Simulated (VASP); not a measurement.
# Cu on the Al site in ScAl3, part 3 of 6

Wanted: what Cu on the Al site costs in ScAl3 and how the lattice relaxes round it. The start is a computed cell from the Materials Project.

VASP 6.6.1, plane waves and PAW; the level of theory is named at each step.

So far. Step 2 (Relaxing the host crystal): The run ended after 3 ionic steps, 0.035 eV below its first step, once forces and stress met EDIFFG = -0.02. Step 3 (The perfect supercell): The host is treated as a metal, as its relaxation found a gap under 0.3 eV or none, and only the neutral defect is run.

**4. Reference Cu**

This step: LDA; plane waves and PAW (Cu) (VASP 6.6.1).

System of this step: Cu. Symmetry: Fm-3m, No. 225, cubic system. Conventional cell: a = 3.610 Å, b = 3.610 Å, c = 3.610 Å, α = 90.00°, β = 90.00°, γ = 90.00°. Nearest to Cu lie 12 Cu at 2.55 Å.

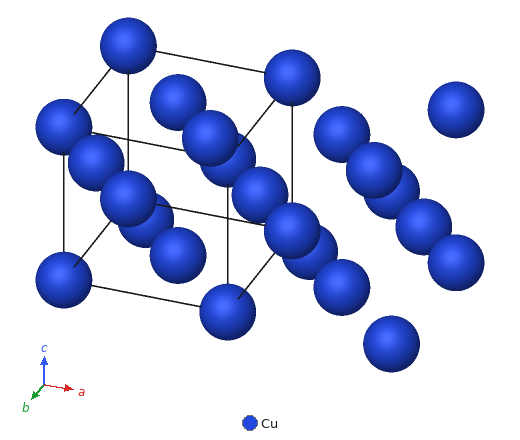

The cell of this step (copper blue). 2×1×1 conventional cells are drawn. Some periodic images of atoms are drawn too.

The reference for Cu is its crystal, relaxed at the cutoff of the large cell.

Contents of INCAR:

```
SYSTEM = Cu
PREC = Normal
ENCUT = 300
EDIFF = 1E-05
NELM = 120
ISMEAR = 1
SIGMA = 0.1
LREAL = Auto
ALGO = Fast
GGA = CA
NBANDS = 11
LASPH = .TRUE.
LORBIT = 11
LWAVE = .FALSE.
LCHARG = .FALSE.
KPAR = 4
IBRION = 2
NSW = 25
ISIF = 3
EDIFFG = -0.02
POTIM = 0.4
```

Contents of POSCAR:

```
Cu
1.0
    0.0000000000      1.8050000000      1.8050000000
    1.8050000000      0.0000000000      1.8050000000
    1.8050000000      1.8050000000      0.0000000000
Cu
1
Direct
    0.0000000000      0.0000000000      0.0000000000
```

Contents of KPOINTS:

```
Automatic mesh
0
Gamma
13 13 13
0 0 0
```

The projector-augmented-wave data sets are Cu (LDA family, release 64).

Launch:

```console
$ mpirun -np 4 vasp_std
```

Output:

```text
[banner, memory and clock lines left out]
running    4 mpi-ranks, on    1 nodes
 distrk:  each k-point on    1 cores,    4 groups
 distr:  one band on    1 cores,    1 groups

 POSCAR found type information on POSCAR Cu
 POSCAR found :  1 types and       1 ions
|                                                                             |
|               ----> ADVICE to this user running VASP <----                  |
|                                                                             |
|     You have a (more or less) 'small supercell' and for smaller cells       |
|     it is recommended to use the reciprocal-space projection scheme!        |
|     The real-space optimization is not efficient for small cells and it     |
|     is also less accurate ...                                               |
|     Therefore, set LREAL=.FALSE. in the INCAR file.                         |
|                                                                             |

 LDA part: xc-table for (Slater(with rela. corr.)+CA(PZ))
 , standard interpolation
 POSCAR, INCAR and KPOINTS ok, starting setup
 FFT: planning ... GRIDC
 FFT: planning ... GRID_SOFT
 FFT: planning ... GRID
 WAVECAR not read
 entering main loop
       N       E                     dE             d eps       ncg     rms          rms(c)
DAV:   1     0.308520805210E+02    0.30852E+02   -0.39505E+03  1973   0.109E+03
DAV:   2    -0.506701427680E+01   -0.35919E+02   -0.33637E+02  1872   0.164E+02
DAV:   3    -0.566982652168E+01   -0.60281E+00   -0.58590E+00  2165   0.265E+01
DAV:   4    -0.567329269552E+01   -0.34662E-02   -0.34658E-02  2027   0.173E+00
DAV:   5    -0.567332782677E+01   -0.35131E-04   -0.35131E-04  2119   0.177E-01    0.797E+00
RMM:   6    -0.507919694120E+01    0.59413E+00   -0.41794E+00  1855   0.391E+01    0.466E+00
RMM:   7    -0.469441532728E+01    0.38478E+00   -0.71822E-01  1853   0.161E+01    0.982E-01
RMM:   8    -0.468190601580E+01    0.12509E-01   -0.17856E-02  1856   0.154E+00    0.225E-01
RMM:   9    -0.468076027553E+01    0.11457E-02   -0.34977E-03  1894   0.108E+00    0.273E-02
RMM:  10    -0.468079697866E+01   -0.36703E-04   -0.61117E-04  1916   0.320E-01    0.227E-02
RMM:  11    -0.468080105186E+01   -0.40732E-05   -0.99664E-05  1826   0.123E-01
   1 F= -.46808011E+01 E0= -.46808114E+01  d E =-.468080E+01
 curvature:   0.00 expect dE= 0.000E+00 dE for cont linesearch  0.000E+00
 trial: gam= 0.00000 g(F)=  0.586E-65 g(S)=  0.183E+00 ort = 0.000E+00 (trialstep = 0.100E+01)
 search vector abs. value=  0.183E+00
 bond charge predicted
       N       E                     dE             d eps       ncg     rms          rms(c)
DAV:   1    -0.100187565114E+02   -0.53380E+01   -0.82466E+01  2220   0.178E+02    0.194E+01
RMM:   2    -0.620975340893E+01    0.38090E+01   -0.17597E+01  1855   0.875E+01    0.783E+00
RMM:   3    -0.480006782954E+01    0.14097E+01   -0.31486E+00  1859   0.333E+01    0.316E+00
RMM:   4    -0.470239270402E+01    0.97675E-01   -0.76820E-02  1924   0.367E+00    0.102E+00
RMM:   5    -0.468593959160E+01    0.16453E-01   -0.20869E-02  1869   0.279E+00    0.303E-01
RMM:   6    -0.468431906353E+01    0.16205E-02   -0.56967E-03  1886   0.131E+00    0.898E-02
RMM:   7    -0.468444880406E+01   -0.12974E-03   -0.22474E-03  2039   0.500E-01    0.184E-02
RMM:   8    -0.468447117950E+01   -0.22375E-04   -0.26810E-04  1906   0.159E-01    0.481E-03
RMM:   9    -0.468447327902E+01   -0.20995E-05   -0.19427E-05  1445   0.473E-02
   2 F= -.46844733E+01 E0= -.46842752E+01  d E =-.367223E-02
[...]
3 F= -.47219645E+01 E0= -.47218858E+01  d E =-.411634E-01
[...]
4 F= -.47221194E+01 E0= -.47220323E+01  d E =-.413184E-01
 curvature:  -0.28 expect dE=-0.141E-03 dE for cont linesearch -0.141E-03
 ZBRENT: interpolating
 opt :   0.5141  next Energy=    -4.722194 (dE=-0.414E-01)
 bond charge predicted
       N       E                     dE             d eps       ncg     rms          rms(c)
DAV:   1    -0.472330428019E+01   -0.11858E-02   -0.20501E-02  2042   0.321E+00    0.284E-01
RMM:   2    -0.472240596503E+01    0.89832E-03   -0.34081E-03  1860   0.111E+00    0.115E-01
RMM:   3    -0.472212987408E+01    0.27609E-03   -0.42889E-04  1812   0.396E-01    0.524E-02
RMM:   4    -0.472209259834E+01    0.37276E-04   -0.23118E-05  1555   0.551E-02    0.164E-02
RMM:   5    -0.472208848683E+01    0.41115E-05   -0.11562E-05  1283   0.693E-02
   5 F= -.47220885E+01 E0= -.47220051E+01  d E =-.412874E-01
 curvature:  -0.15 expect dE=-0.371E-05 dE for cont linesearch -0.371E-05
 trial: gam=-0.01164 g(F)=  0.469E-62 g(S)=  0.254E-04 ort = 0.216E-02 (trialstep = 0.903E+00)
 search vector abs. value=  0.363E-08
 reached required accuracy - stopping structural energy minimisation
```

The job ended after 13 s (4 MPI ranks of AMD EPYC 7R43, shared host; peak memory 0.31 GiB).

Parts of OUTCAR (step 4):

```text
  LATTYP: Found a face centered cubic cell.
 ALAT       =     3.6100000000

The static configuration has the point symmetry O_h .

 Found     84 irreducible k-points:

   k-points           NKPTS =     84   k-points in BZ     NKDIM =     84   number of bands    NBANDS=     11

   dimension x,y,z NGX =    12 NGY =   12 NGZ =   12
   dimension x,y,z NGXF=    24 NGYF=   24 NGZF=   24

   ENCUT  =  300.0 eV  22.05 Ry    4.70 a.u.   3.61  3.61  3.61*2*pi/ulx,y,z

   NELECT =      11.0000    total number of electrons

 E-fermi :   8.6057

 k-point     1 :       0.0000    0.0000    0.0000
  band No.  band energies     occupation
    ...
      2       5.0545      2.00000
      3       5.0545      2.00000
      4       5.0545      2.00000
      5       6.0016      2.00000
      6       6.0016      2.00000
      7      31.6985      0.00000
      8      34.8033      0.00000
      9      34.8033      0.00000
     10      34.8033      0.00000
     11      37.4176      0.00000

 k-point     2 :       0.0769    0.0000    0.0000
  band No.  band energies     occupation
    ...
      2       5.0027      2.00000
      3       5.0997      2.00000
      4       5.0997      2.00000
      5       5.9841      2.00000
      6       5.9841      2.00000
      7      30.4069      0.00000
      8      32.8840      0.00000
      9      34.1872      0.00000
     10      34.1877      0.00000
     11      38.3296      0.00000

  Total       -0.0148116     -0.0148116     -0.0148116      0.0000000      0.0000000      0.0000000
  in kB       -2.1765075     -2.1765075     -2.1765075      0.0000000      0.0000000      0.0000000
  external PRESSURE =      -2.1765075 kB  Pullay stress =       0.0000000 kB

  energy-cutoff  :      300.00
  volume of cell :       10.90
      direct lattice vectors                 reciprocal lattice vectors
     0.000000000  1.759980308  1.759980308    -0.284094088  0.284094088  0.284094088
     1.759980308 -0.000000000  1.759980308     0.284094088 -0.284094088  0.284094088
     1.759980308  1.759980308  0.000000000     0.284094088  0.284094088 -0.284094088

 POSITION                                       TOTAL-FORCE (eV/Angst)
 -----------------------------------------------------------------------------------
      0.00000      0.00000      0.00000         0.000000     -0.000000     -0.000000
 -----------------------------------------------------------------------------------
    total drift:                               -0.000000     -0.000000      0.000000

  FREE ENERGIE OF THE ION-ELECTRON SYSTEM (eV)
  ---------------------------------------------------
  free  energy   TOTEN  =        -4.7220884868 eV

  energy  without entropy=       -4.7218383525  energy(sigma->0) =       -4.72200511

 total charge
# of ion       s       p       d       tot
------------------------------------------
    1        0.480   0.444   9.184  10.108

[... 2 parts as in an earlier step ...]

[... 7 further parts left out ...]
```

CONTCAR:

```
Cu
   1.00000000000000
     0.0000000000000000    1.7599803079883578    1.7599803079883578
     1.7599803079883578   -0.0000000000000000    1.7599803079883578
     1.7599803079883578    1.7599803079883578    0.0000000000000000
  Cu
     1
Direct
     0.0000000000000000    0.0000000000000000    0.0000000000000000
```

This run has no spin polarisation. Its electron count is odd, so without a moment it is a metal by construction.

The steps of the relaxation:

```csv
step,energy less that of the first step (eV),largest force (eV/Å),pressure (GPa),volume (Å³)
1,0.0000,0.0000,-17.12,11.76
2,-0.0037,0.0000,17.00,10.13
3,-0.0412,0.0000,-1.10,10.93
4,-0.0413,0.0000,0.98,10.88
5,-0.0413,0.0000,-0.22,10.90
```

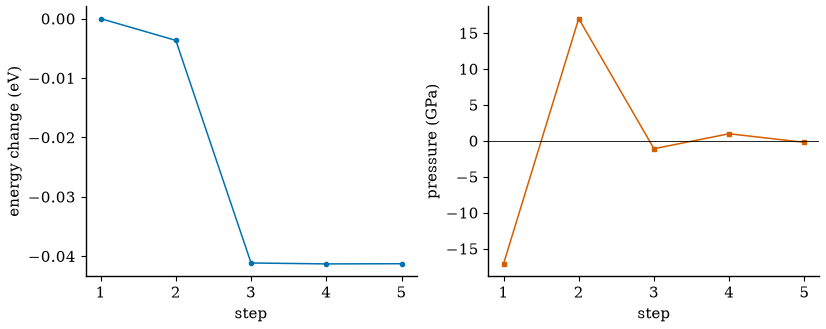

Energy and pressure along the relaxation.

```
conventional cell, symmetrised  before  after  change
                         a (Å)   3.610  3.520  -2.5 %
                         b (Å)   3.610  3.520  -2.5 %
                         c (Å)   3.610  3.520  -2.5 %
              volume (Å³/atom)   11.76  10.90  -7.3 %
```

Final coordinates:

```cif
data_structure
_symmetry_space_group_name_H-M 'P 1'
_symmetry_Int_Tables_number 1
_cell_length_a 2.4890
_cell_length_b 2.4890
_cell_length_c 2.4890
_cell_angle_alpha 60.000
_cell_angle_beta 60.000
_cell_angle_gamma 60.000
_cell_volume 10.90
loop_
_atom_site_label
_atom_site_type_symbol
_atom_site_fract_x
_atom_site_fract_y
_atom_site_fract_z
_atom_site_occupancy
Cu1 Cu 0.00000 0.00000 0.00000 1
```

Numbers from this step:

```
electronic steps        : 40
electrons               : 11
free energy (TOTEN)     : -4.722 eV
energy at zero smearing : -4.722 eV
Fermi energy            : 8.606 eV
```

The run ended after 5 ionic steps, 0.041 eV below its first step, once forces and stress met EDIFFG = -0.02.

Energy at zero smearing: -4.72201 eV.

**5. Reference Al**

This step: LDA; plane waves and PAW (Al) (VASP 6.6.1).

System of this step: Al. Symmetry: Fm-3m, No. 225, cubic system. The conventional cell has a = 4.050 Å, b = 4.050 Å, c = 4.050 Å, α = 90.00°, β = 90.00°, γ = 90.00°. Al has 12 Al at 2.86 Å nearest.

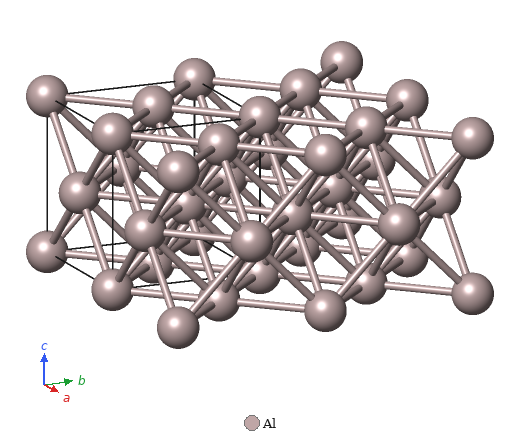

The cell of this step (aluminium light grey). 2×2×1 conventional cells are drawn. Some periodic images of atoms are drawn too.

The reference for Al is its crystal, relaxed at the cutoff of the large cell.

INCAR, as its differences from that of step 4:

```diff
@@ -1,2 +1,2 @@
-SYSTEM = Cu
+SYSTEM = Al
 PREC = Normal
@@ -10,4 +10,3 @@
 GGA = CA
-NBANDS = 11
-LASPH = .TRUE.
+NBANDS = 7
 LORBIT = 11
@@ -16,2 +15,3 @@
 KPAR = 4
+LASPH = .TRUE.
 IBRION = 2
```

Contents of POSCAR:

```
Al
1.0
    0.0000000000      2.0250000000      2.0250000000
    2.0250000000      0.0000000000      2.0250000000
    2.0250000000      2.0250000000      0.0000000000
Al
1
Direct
    0.0000000000      0.0000000000      0.0000000000
```

Contents of KPOINTS:

```
Automatic mesh
0
Gamma
11 11 11
0 0 0
```

Potentials, in the order of the species: Al (LDA family, release 64).

Launch:

```console
$ mpirun -np 4 vasp_std
```

Output:

```text
[banner, memory and clock lines left out]
running    4 mpi-ranks, on    1 nodes
 distrk:  each k-point on    1 cores,    4 groups
 distr:  one band on    1 cores,    1 groups

 POSCAR found type information on POSCAR Al
 POSCAR found :  1 types and       1 ions
 [... a notice as in an earlier step ...]

 LDA part: xc-table for (Slater(with rela. corr.)+CA(PZ))
 , standard interpolation
 POSCAR, INCAR and KPOINTS ok, starting setup
 FFT: planning ... GRIDC
 FFT: planning ... GRID_SOFT
 FFT: planning ... GRID
 WAVECAR not read
 entering main loop
       N       E                     dE             d eps       ncg     rms          rms(c)
DAV:   1    -0.344301958404E+01   -0.34430E+01   -0.64193E+02   924   0.139E+02
DAV:   2    -0.421359540732E+01   -0.77058E+00   -0.75538E+00  1148   0.158E+01
DAV:   3    -0.421689682425E+01   -0.33014E-02   -0.32936E-02  1029   0.100E+00
DAV:   4    -0.421690001444E+01   -0.31902E-05   -0.31895E-05  1162   0.277E-02
DAV:   5    -0.421690001494E+01   -0.49495E-09   -0.10365E-08  1085   0.373E-04    0.139E+00
RMM:   6    -0.419945858483E+01    0.17441E-01   -0.17696E-03   784   0.219E-01    0.796E-01
RMM:   7    -0.418818614011E+01    0.11272E-01   -0.48591E-03   784   0.356E-01    0.135E-01
RMM:   8    -0.418819758935E+01   -0.11449E-04   -0.28128E-04   784   0.109E-01    0.424E-02
RMM:   9    -0.418820093730E+01   -0.33480E-05   -0.27143E-05   778   0.378E-02
   1 F= -.41882009E+01 E0= -.41877267E+01  d E =-.418820E+01
 curvature:   0.00 expect dE= 0.000E+00 dE for cont linesearch  0.000E+00
 trial: gam= 0.00000 g(F)=  0.000E+00 g(S)=  0.182E-01 ort = 0.000E+00 (trialstep = 0.100E+01)
 search vector abs. value=  0.182E-01
 bond charge predicted
       N       E                     dE             d eps       ncg     rms          rms(c)
DAV:   1    -0.419894893585E+01   -0.10751E-01   -0.11140E-01   959   0.147E+00    0.241E-01
RMM:   2    -0.419829688688E+01    0.65205E-03   -0.44179E-04   784   0.162E-01    0.112E-01
RMM:   3    -0.419787388938E+01    0.42300E-03   -0.17053E-04   784   0.671E-02    0.329E-02
RMM:   4    -0.419787093237E+01    0.29570E-05   -0.31821E-05   757   0.338E-02
   2 F= -.41978709E+01 E0= -.41974541E+01  d E =-.967000E-02
 trial-energy change:   -0.009670  1 .order   -0.009452   -0.018172   -0.000733
 step:   1.0390(harm=  1.0420)  dis= 0.00000  next Energy=    -4.197885 (dE=-0.968E-02)
 reached required accuracy - stopping structural energy minimisation
```

The job ended after 2.6 s (4 MPI ranks; peak memory 0.28 GiB; 6.7 s of CPU time).

Parts of OUTCAR (step 5):

```text
   k-points           NKPTS =     56   k-points in BZ     NKDIM =     56   number of bands    NBANDS=      7

   ENCUT  =  300.0 eV  22.05 Ry    4.70 a.u.   4.04  4.04  4.04*2*pi/ulx,y,z

   NELECT =       3.0000    total number of electrons

 E-fermi :   8.2208

 k-point     1 :       0.0000    0.0000    0.0000
  band No.  band energies     occupation
      1      -3.1668      2.00000
      2      21.0253      0.00000
      3      21.0254      0.00000
      4      21.0254      0.00000
      5      22.6287      0.00000
      6      22.6287      0.00000
    ...

  Total       -0.0159719     -0.0159719     -0.0159719     -0.0000000     -0.0000000     -0.0000000
  in kB       -1.6137541     -1.6137541     -1.6137541     -0.0000000     -0.0000000     -0.0000000
  external PRESSURE =      -1.6137541 kB  Pullay stress =       0.0000000 kB

 POSITION                                       TOTAL-FORCE (eV/Angst)
 -----------------------------------------------------------------------------------
      0.00000      0.00000      0.00000        -0.000000     -0.000000      0.000000
 -----------------------------------------------------------------------------------
    total drift:                               -0.000000     -0.000000      0.000000

  FREE ENERGIE OF THE ION-ELECTRON SYSTEM (eV)
  ---------------------------------------------------
  free  energy   TOTEN  =        -4.1978709324 eV

  energy  without entropy=       -4.1966204843  energy(sigma->0) =       -4.19745412

[... 4 parts as in an earlier step ...]

[... 12 further parts left out ...]
```

CONTCAR:

```
Al
   1.00000000000000
    -0.0000000000000000    1.9940380536518985    1.9940380536518985
     1.9940380536518982   -0.0000000000000000    1.9940380536518985
     1.9940380536518982    1.9940380536518985    0.0000000000000000
  Al
     1
Direct
     0.0000000000000000    0.0000000000000000    0.0000000000000000
```

The steps of the relaxation:

```
step  energy less that of the first step (eV)  largest force (eV/Å)  pressure (GPa)  volume (Å³)
   1                                   0.0000                0.0000           -3.82        16.61
   2                                  -0.0097                0.0000           -0.16        15.86
```

```csv
"conventional cell, symmetrised",before,after,change
a (Å),4.050,3.988,-1.5 %
b (Å),4.050,3.988,-1.5 %
c (Å),4.050,3.988,-1.5 %
volume (Å³/atom),16.61,15.86,-4.5 %
```

Final coordinates:

```
Al
1.0
     0.00000    1.99404    1.99404
     1.99404    0.00000    1.99404
     1.99404    1.99404    0.00000
Al
1
Direct
  0.00000 0.00000 0.00000
```

Numbers from this step:

```yaml
electronic_steps: 13
electrons: 3
free_energy_toten: -4.198 eV
energy_at_zero_smearing: -4.197 eV
fermi_energy: 8.221 eV
```

The run ended after 2 ionic steps, 0.010 eV below its first step, once forces and stress met EDIFFG = -0.02.

Energy at zero smearing: -4.19745 eV.

[end of part 3 of 6]

[Lines on the potential files, build, host, timing and source positions are cut from VASP's logs without a mark.]

[Logs are printed without paths, hosts, clocks, repeated set-up lines and the standing remarks that a program may print on its own settings, such as how far it seeks lower states.]

[Hosts, paths, dates, database ids (printed as entryN), source tags and the programs' standing remarks are cut or masked in the printed files.]

[Runs that stopped without an error message from VASP are left out.]

[In band tables of VASP the shares of atoms and orbitals are scaled to a sum of 1 inside the atoms' spheres.]
